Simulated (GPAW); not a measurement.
## BaS (Fm-3m): refractive index against wavelength

The refractive index of BaS (Fm-3m) below the direct gap (2.37 eV on the mesh) is read from one computed spectrum, n = √(Re ε).

It takes space group Fm-3m (No. 225, cubic). Conventional cell: a = 6.388 Å, b = 6.388 Å, c = 6.388 Å, α = 90.00°, β = 90.00°, γ = 90.00°. Ba on site a has 6 S at 3.19 Å as nearest neighbours. S on site b is surrounded by 6 Ba at 3.19 Å.

Method: GPAW 26.7.0, revPBE, RPA, k-mesh 16×16×16, local fields up to 50 eV, Lorentzian half width 0.1 eV.

Launch of the response step: `OMP_NUM_THREADS=1 python df.py`. The run took 70 s, its band step included, on 1 thread of Arm Neoverse V2, on a shared host.

| wavelength (nm) | photon energy E (eV) | n |
| --- | --- | --- |
| 3000 | 0.413 | 2.0819 |
| 2000 | 0.620 | 2.0878 |
| 1550 | 0.800 | 2.0951 |
| 1310 | 0.946 | 2.1026 |
| 1064 | 1.165 | 2.1168 |
| 850 | 1.459 | ? |

In the single-oscillator model n² − 1 = E₀E_d/(E₀² − E²), so 1/(n² − 1) = E₀/E_d − E²/(E₀E_d) is linear in E².

Working, on the rows shown:

| x = E² (eV²) | y = 1/(n² − 1) |
| --- | --- |
| 0.170801 | 0.299912 |
| 0.384302 | 0.297716 |
| 0.639837 | 0.295034 |
| 0.895757 | 0.292318 |
| 1.35784 | 0.287287 |

Means: x̄ = 0.68971, ȳ = 0.29445. Σ(x − x̄)(y − ȳ) = -0.009086, Σ(x − x̄)² = 0.8539. Slope = -0.009086 / 0.8539 = -0.01064; intercept = ȳ − slope · x̄ = 0.30179. Turned back into n, the line misses the rows shown by at most 0.00017.

Problem. Predict the last column of the withheld row from the fit.

Solution. At x = 2.1276 the line gives y = 0.27915, that is 2.1406. The run gave 2.1428, so the extrapolation is off by 0.0022, 4 % of the range in the table.

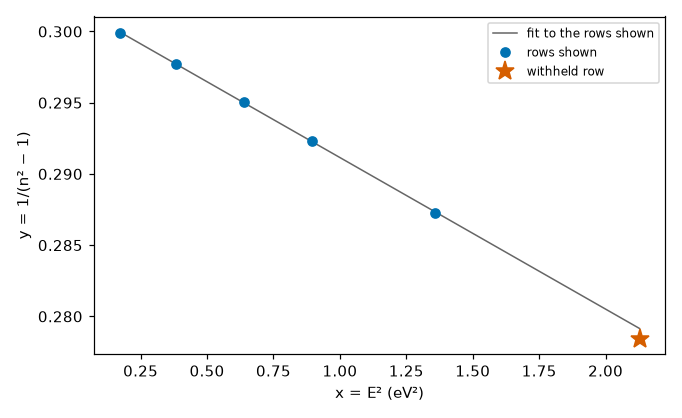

Refitted with all rows, the slope is -0.01098 and the intercept 0.30198. These give E₀ = √(intercept/−slope) = 5.24 eV and E_d = E₀/intercept = 17.4 eV; E₀ is 2.2 times the direct gap. The electronic limit at long wavelengths, without lattice vibrations, is n = √(1 + 1/intercept) = 2.076. Excitons are left out; revPBE gaps are as a rule too small. The values come from a sum over the points of one k-mesh and carry its error, which grows as the direct gap shrinks. Spin-orbit coupling is left out.
